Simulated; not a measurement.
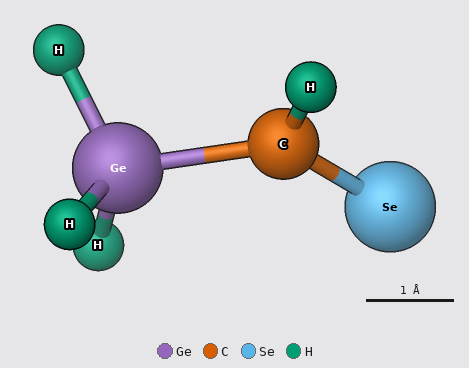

Figure 1. The input geometry (ball-and-stick view, seen at a tilt). Sticks mark near contacts.

**Molecular dynamics, with input and output: CH4GeSe (part 1 of 2)**

- system: CH4GeSe, SMILES [GeH3][CH]=[Se]
- method: RKS revPBE/6-31G*

The geometry comes from this level: PBE0-D4/def2-TZVP. Figures and captions count atoms from 1; the log counts them from 0 in places.

## The input
```yaml
crystal:
  periodic: [false, false, false]
  atoms:
    - {symbol: Ge, position_ang: [-0.693619, 0.316495, -0.335208]}
    - {symbol: C, position_ang: [0.987547, -0.313353, 0.433946]}
    - {symbol: Se, position_ang: [1.369592, -1.991492, 0.751735]}
    - {symbol: H, position_ang: [-1.570025, -0.894647, -0.661547]}
    - {symbol: H, position_ang: [-0.385206, 1.136298, -1.600819]}
    - {symbol: H, position_ang: [-1.384786, 1.240478, 0.683284]}
    - {symbol: H, position_ang: [1.737897, 0.438121, 0.682909]}
basis:
  gaussian: {orbitals: "6-31G*"}
hamiltonian: {xc: {name: revPBE}}
md: {timestep: 1 fs, n_steps: 30, ensemble: nvt_langevin, temperature: 300, initial_velocities: maxwell_boltzmann, friction: 0.01, seed: 258}
```

Run on 2 threads of Arm Neoverse V1, 23 GiB of memory available, shared host.

Run as:
```bash
dft run in.yaml --threads 2 --pin off --events-out ev --progress --plain --max-ram 4352MiB
```

## Log
```
Functional definition: revPBE
  name "revPBE"
  cite "Zhang & Yang, Phys. Rev. Lett. 80, 890 (1998) doi:10.1103/PhysRevLett.80.890"
  cite "Perdew, Burke & Ernzerhof, Phys. Rev. Lett. 77, 3865 (1996) doi:10.1103/PhysRevLett.77.3865"
  parameter kappa = 1.245
  parameter beta = 0.06672455060314922
  exchange = pbe_x(kappa = kappa, mu = beta*pi^2/3)
  correlation = pbe_c(beta = beta)
1074 factors; their error is unknown
mean field evaluation 1: about -122937.0148 eV, gradient 5.2e1 eV
mean field evaluation 2: about -122912.9934 eV, gradient 9.5e1 eV
mean field evaluation 4: about -122943.0712 eV, gradient 9.3e0 eV
mean field evaluation 8: about -122943.2202 eV, gradient 3.2e-1 eV
mean field evaluation 16: about -122943.1648 eV, gradient 2.1e-4 eV
mean field -122943.16479402 eV, -4518.0779723099 hartree, gradient 6.0e-5 eV, S^2 0.000000; 1 other end points of the search recorded, 0 dependent functions left out
the calculation of the forces begins
reference -122943.16484076 eV, -4518.0779740278 hartree; 38, 38 occupied and 55, 55 virtual orbitals, 1074 factors
md step     0: t =     0.00 fs  T =   257.1 K  F+E_penalty+E_count = -122943.16479402 eV  E_kin = 0.232668 eV  (38 SCF iters)
these checks for a lower state are left out or cut short: starts, cluster_reference, orbital_swaps, neighbouring_geometries, increment
1074 factors; their error is unknown
mean field -122943.15179000 eV, -4518.0774944211 hartree, gradient 1.4e-5 eV, S^2 0.000000; 0 other end points of the search recorded, 0 dependent functions left out
the calculation of the forces begins
reference -122943.15183675 eV, -4518.0774961390 hartree; 38, 38 occupied and 55, 55 virtual orbitals, 1074 factors
md step     1: t =     1.00 fs  T =   234.8 K  F+E_penalty+E_count = -122943.15179000 eV  E_kin = 0.212426 eV  (30 SCF iters)
[... from here on the SCF iterations and repeated set-up lines of each step are left out, up to the last step ...]
md step     2: t =     2.00 fs  T =   234.3 K  F+E_penalty+E_count = -122943.13929112 eV  E_kin = 0.211956 eV  (30 SCF iters)
md step     3: t =     3.00 fs  T =   240.2 K  F+E_penalty+E_count = -122943.12606885 eV  E_kin = 0.217383 eV  (30 SCF iters)
md step     4: t =     4.00 fs  T =   227.6 K  F+E_penalty+E_count = -122943.11032465 eV  E_kin = 0.205959 eV  (30 SCF iters)
md step     5: t =     5.00 fs  T =   216.3 K  F+E_penalty+E_count = -122943.08998125 eV  E_kin = 0.195672 eV  (30 SCF iters)
md step     6: t =     6.00 fs  T =   201.5 K  F+E_penalty+E_count = -122943.06409488 eV  E_kin = 0.182277 eV  (30 SCF iters)
md step     7: t =     7.00 fs  T =   146.6 K  F+E_penalty+E_count = -122943.03610149 eV  E_kin = 0.132603 eV  (30 SCF iters)
md step     8: t =     8.00 fs  T =   120.4 K  F+E_penalty+E_count = -122943.01273490 eV  E_kin = 0.108973 eV  (30 SCF iters)
md step     9: t =     9.00 fs  T =   107.3 K  F+E_penalty+E_count = -122942.99655304 eV  E_kin = 0.097086 eV  (30 SCF iters)
md step    10: t =    10.00 fs  T =   118.2 K  F+E_penalty+E_count = -122942.98763913 eV  E_kin = 0.106967 eV  (30 SCF iters)
md step    11: t =    11.00 fs  T =   105.3 K  F+E_penalty+E_count = -122942.98725645 eV  E_kin = 0.095279 eV  (30 SCF iters)
md step    12: t =    12.00 fs  T =    98.6 K  F+E_penalty+E_count = -122942.99433632 eV  E_kin = 0.089207 eV  (30 SCF iters)
md step    13: t =    13.00 fs  T =   111.2 K  F+E_penalty+E_count = -122943.00842828 eV  E_kin = 0.100606 eV  (30 SCF iters)
md step    14: t =    14.00 fs  T =   140.2 K  F+E_penalty+E_count = -122943.02948217 eV  E_kin = 0.126843 eV  (30 SCF iters)
md step    15: t =    15.00 fs  T =   149.4 K  F+E_penalty+E_count = -122943.04880512 eV  E_kin = 0.135139 eV  (30 SCF iters)
md step    16: t =    16.00 fs  T =   157.3 K  F+E_penalty+E_count = -122943.06126898 eV  E_kin = 0.142347 eV  (30 SCF iters)
md step    17: t =    17.00 fs  T =   170.0 K  F+E_penalty+E_count = -122943.07047923 eV  E_kin = 0.153840 eV  (30 SCF iters)
md step    18: t =    18.00 fs  T =   214.2 K  F+E_penalty+E_count = -122943.08324165 eV  E_kin = 0.193804 eV  (30 SCF iters)
md step    19: t =    19.00 fs  T =   221.2 K  F+E_penalty+E_count = -122943.09992635 eV  E_kin = 0.200143 eV  (30 SCF iters)
md step    20: t =    20.00 fs  T =   248.1 K  F+E_penalty+E_count = -122943.11780906 eV  E_kin = 0.224496 eV  (30 SCF iters)
md step    21: t =    21.00 fs  T =   259.4 K  F+E_penalty+E_count = -122943.13037777 eV  E_kin = 0.234724 eV  (30 SCF iters)
md step    22: t =    22.00 fs  T =   259.6 K  F+E_penalty+E_count = -122943.12939375 eV  E_kin = 0.234867 eV  (30 SCF iters)
md step    23: t =    23.00 fs  T =   226.2 K  F+E_penalty+E_count = -122943.11584960 eV  E_kin = 0.204691 eV  (30 SCF iters)
md step    24: t =    24.00 fs  T =   203.8 K  F+E_penalty+E_count = -122943.09710688 eV  E_kin = 0.184421 eV  (30 SCF iters)
md step    25: t =    25.00 fs  T =   213.6 K  F+E_penalty+E_count = -122943.08104469 eV  E_kin = 0.193278 eV  (65 SCF iters)
md step    26: t =    26.00 fs  T =   189.8 K  F+E_penalty+E_count = -122943.06975114 eV  E_kin = 0.171691 eV  (30 SCF iters)
md step    27: t =    27.00 fs  T =   170.2 K  F+E_penalty+E_count = -122943.06249415 eV  E_kin = 0.154008 eV  (30 SCF iters)
md step    28: t =    28.00 fs  T =   144.0 K  F+E_penalty+E_count = -122943.05790640 eV  E_kin = 0.130292 eV  (30 SCF iters)
md step    29: t =    29.00 fs  T =   129.8 K  F+E_penalty+E_count = -122943.05214072 eV  E_kin = 0.117459 eV  (30 SCF iters)
these checks for a lower state are left out or cut short: starts, cluster_reference, orbital_swaps, neighbouring_geometries, increment
1074 factors; their error is unknown
mean field evaluation 256: about -122943.1021 eV, gradient 6.5e-1 eV
mean field -122943.04380802 eV, -4518.0735261566 hartree, gradient 2.1e-5 eV, S^2 0.000000; 0 other end points of the search recorded, 0 dependent functions left out
the calculation of the forces begins
reference -122943.04385533 eV, -4518.0735278952 hartree; 38, 38 occupied and 55, 55 virtual orbitals, 1074 factors
1074 factors; their error is unknown
mean field evaluation 288: about -122934.8599 eV, gradient 3.1e1 eV
mean field -122943.04380802 eV, -4518.0735261566 hartree, gradient 2.1e-5 eV, S^2 0.000000; 2 other end points of the search recorded, 0 dependent functions left out
the calculation of the forces begins
reference -122943.04385533 eV, -4518.0735278952 hartree; 38, 38 occupied and 55, 55 virtual orbitals, 1074 factors
md step    30: t =    30.00 fs  T =   125.4 K  F+E_penalty+E_count = -122943.04380802 eV  E_kin = 0.113451 eV  (60 SCF iters)
```

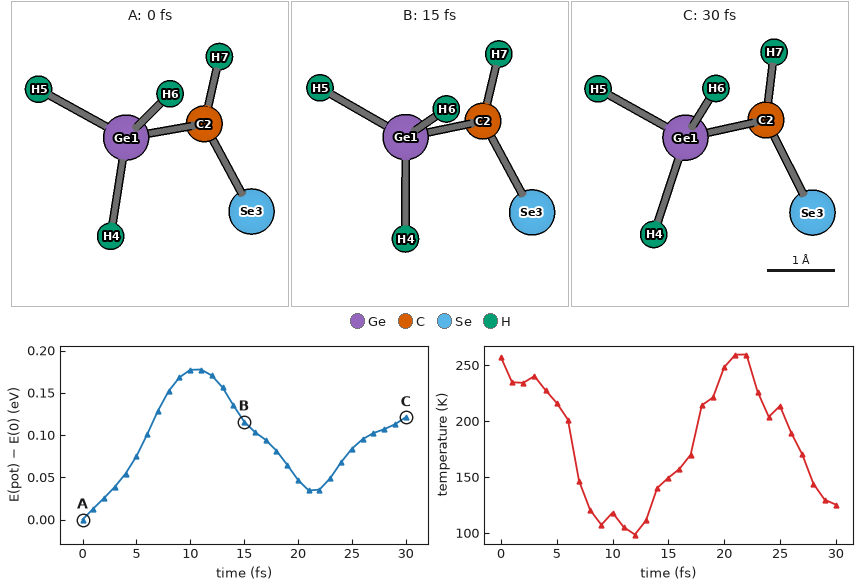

Figure 2. Frames of the molecular dynamics (ball-and-stick, seen at a tilt) above the curves, on which the letters mark them. The trajectory kept here has 31 frames over 30 fs. The temperature starts at 257 K, ranges from 99 to 260 K and averages 193 K over the second half. The potential energy ends 0.121 eV above its first value. After an unweighted best fit of the last frame on the first, the root-mean-square displacement is 0.13 Å.

```
Total energy: -122943.04385533 eV, -4518.0735278952 hartree
Atom 0 at    -0.688745     0.365350    -0.354211 Å, force     0.591363     0.232299    -0.155173 eV/Å
Atom 1 at     1.087703    -0.258124     0.398252 Å, force    -0.290120    -0.223647    -0.283802 eV/Å
Atom 2 at     1.375776    -1.985402     0.795346 Å, force     0.034640     0.434367    -0.001493 eV/Å
Atom 3 at    -1.566867    -0.814178    -0.831375 Å, force    -0.103738    -0.132442     0.443986 eV/Å
Atom 4 at    -0.401483     1.097481    -1.679579 Å, force     0.310457     0.202288    -0.342513 eV/Å
Atom 5 at    -1.369426     1.509979     0.459187 Å, force    -0.075697    -0.300685     0.262358 eV/Å
Atom 6 at     1.945068     0.456940     0.438699 Å, force    -0.466906    -0.212180     0.076638 eV/Å
Dipole moment:    -0.071488     0.269195    -0.040344 e Å
```

## Trajectory as extended XYZ (Å, eV, eV/Å), 28 of the 31 frames kept, from step=0 to step=30
```
7
Properties=species:S:1:pos:R:3:forces:R:3 step=0 time_fs=0.0 energy=-122943.16479 temperature=257.1
Ge   -0.6936    0.3165   -0.3352   -0.0521   0.0184  -0.0283
C     0.9875   -0.3134    0.4339   -0.1491   0.5128  -0.1154
Se    1.3696   -1.9915    0.7517    0.2569  -1.0208   0.2030
H    -1.5700   -0.8946   -0.6615   -0.1890  -0.2172  -0.0705
H    -0.3852    1.1363   -1.6008    0.0420   0.1803  -0.2576
H    -1.3848    1.2405    0.6833   -0.1553   0.2023   0.1904
H     1.7379    0.4381    0.6829    0.2466   0.3243   0.0783
7
Properties=species:S:1:pos:R:3:forces:R:3 step=1 time_fs=1.0 energy=-122943.15179 temperature=234.8
Ge   -0.6941    0.3181   -0.3354    0.1388   0.1858  -0.1083
C     0.9892   -0.3136    0.4279   -0.2986   0.3186  -0.1099
Se    1.3697   -1.9923    0.7525    0.2292  -0.9897   0.1827
H    -1.5495   -0.8998   -0.6232   -0.3381  -0.4165  -0.1991
H    -0.3745    1.1367   -1.6124   -0.0418   0.0845  -0.1002
H    -1.4082    1.2159    0.6857   -0.1337   0.2862   0.2094
H     1.7383    0.4263    0.6787    0.4441   0.5312   0.1254
7
Properties=species:S:1:pos:R:3:forces:R:3 step=2 time_fs=2.0 energy=-122943.13929 temperature=234.3
Ge   -0.6946    0.3198   -0.3358    0.2358   0.3282  -0.1914
C     0.9906   -0.3134    0.4218   -0.1750   0.3720  -0.0053
Se    1.3700   -1.9929    0.7533    0.2006  -0.9353   0.1581
H    -1.5346   -0.9079   -0.5862   -0.4173  -0.5326  -0.3011
H    -0.3627    1.1396   -1.6251   -0.1334  -0.0261   0.0774
H    -1.4349    1.1929    0.6901   -0.0775   0.3304   0.1829
H     1.7447    0.4242    0.6779    0.3668   0.4634   0.0795
7
Properties=species:S:1:pos:R:3:forces:R:3 step=3 time_fs=3.0 energy=-122943.12607 temperature=240.2
Ge   -0.6948    0.3219   -0.3365    0.1995   0.3778  -0.2208
C     0.9916   -0.3124    0.4162    0.0941   0.5306   0.1516
Se    1.3703   -1.9935    0.7540    0.1686  -0.8560   0.1297
H    -1.5239   -0.9207   -0.5499   -0.4157  -0.5358  -0.3714
H    -0.3513    1.1386   -1.6384   -0.2156  -0.1103   0.2210
H    -1.4648    1.1740    0.6951    0.0183   0.3310   0.1030
H     1.7547    0.4271    0.6785    0.1508   0.2626  -0.0131
7
Properties=species:S:1:pos:R:3:forces:R:3 step=4 time_fs=4.0 energy=-122943.11033 temperature=227.6
Ge   -0.6947    0.3244   -0.3374    0.0251   0.2947  -0.1900
C     0.9925   -0.3108    0.4104    0.3960   0.6939   0.3293
Se    1.3706   -1.9940    0.7546    0.1365  -0.7544   0.0972
H    -1.5173   -0.9391   -0.5170   -0.3286  -0.4040  -0.4092
H    -0.3412    1.1325   -1.6507   -0.2809  -0.1533   0.3098
H    -1.4954    1.1604    0.7005    0.1452   0.2926  -0.0195
H     1.7648    0.4330    0.6799   -0.0933   0.0306  -0.1176
7
Properties=species:S:1:pos:R:3:forces:R:3 step=6 time_fs=6.0 energy=-122943.06409 temperature=201.5
Ge   -0.6939    0.3302   -0.3398   -0.4835  -0.1668   0.0432
C     0.9953   -0.3056    0.3990    0.7627   0.7725   0.6150
Se    1.3708   -1.9952    0.7560    0.0825  -0.4811   0.0262
H    -1.5091   -0.9856   -0.4657   -0.0482   0.0729  -0.4413
H    -0.3189    1.1079   -1.6635   -0.3610  -0.1080   0.2920
H    -1.5497    1.1446    0.7111    0.4043   0.1796  -0.2883
H     1.7756    0.4474    0.6781   -0.3568  -0.2692  -0.2468
7
Properties=species:S:1:pos:R:3:forces:R:3 step=7 time_fs=7.0 energy=-122943.03610 temperature=146.6
Ge   -0.6935    0.3328   -0.3413   -0.6870  -0.4183   0.1952
C     0.9975   -0.3017    0.3942    0.7961   0.6754   0.6926
Se    1.3703   -1.9954    0.7567    0.0616  -0.3346  -0.0065
H    -1.5020   -1.0083   -0.4463    0.0592   0.2821  -0.4585
H    -0.3102    1.0948   -1.6647   -0.3780  -0.0508   0.2196
H    -1.5716    1.1374    0.7142    0.4989   0.1435  -0.3860
H     1.7775    0.4524    0.6739   -0.3507  -0.2973  -0.2565
7
Properties=species:S:1:pos:R:3:forces:R:3 step=8 time_fs=8.0 energy=-122943.01273 temperature=120.4
Ge   -0.6934    0.3352   -0.3425   -0.8185  -0.6386   0.3387
C     1.0003   -0.2972    0.3899    0.7611   0.5096   0.7317
Se    1.3697   -1.9953    0.7573    0.0411  -0.1949  -0.0365
H    -1.4924   -1.0273   -0.4320    0.1264   0.4376  -0.4718
H    -0.3046    1.0829   -1.6635   -0.3806   0.0158   0.1243
H    -1.5875    1.1318    0.7152    0.5568   0.1252  -0.4462
H     1.7798    0.4541    0.6673   -0.2863  -0.2548  -0.2402
7
Properties=species:S:1:pos:R:3:forces:R:3 step=9 time_fs=9.0 energy=-122942.99655 temperature=107.3
Ge   -0.6938    0.3374   -0.3435   -0.8747  -0.8419   0.4435
C     1.0036   -0.2922    0.3852    0.6845   0.2933   0.7508
Se    1.3693   -1.9953    0.7581    0.0194  -0.0509  -0.0672
H    -1.4829   -1.0425   -0.4218    0.1694   0.5557  -0.4791
H    -0.3003    1.0725   -1.6606   -0.3748   0.0825   0.0171
H    -1.5962    1.1288    0.7118    0.5676   0.1330  -0.4541
H     1.7834    0.4537    0.6581   -0.1915  -0.1717  -0.2110
```

Run time: the run behind this (7 atoms in its input) needed 49 s of wall time on 2 threads of Arm Neoverse V1. The machine was shared, so the time is rough. The program was a development build.
